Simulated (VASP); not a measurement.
# Atoms in TiSb₂

TiSb₂ (space group I4/mcm, No. 140), a = 6.698 Å and c = 5.807 Å. This is the relaxed structure, by r²SCAN in VASP.

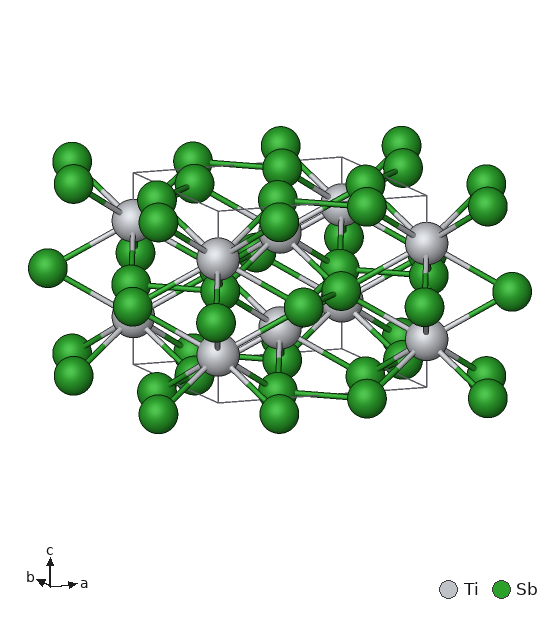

Thin lines mark the conventional cell. Atoms beyond the cell are drawn where they complete the neighbours of those inside.

Around each Ti lie eight Sb, at the corners of a square antiprism, 2.93 Å away. The TiSb₈ square antiprisms share faces, edges and corners with one another. Each Sb is bound to one Sb and four Ti. The bonds link all atoms into one three-dimensional net.

With 4 formula units in a cell of 260.5 Å³ the density is 7.43 g/cm³.

Measured cost: 4.2 min on 8 MPI ranks of Intel Xeon 6975P-C (Granite Rapids), shared host (VASP, cell relaxation, r2SCAN, TiSb2, 6 atoms, k-mesh 8×8×8, cutoff 450 eV).
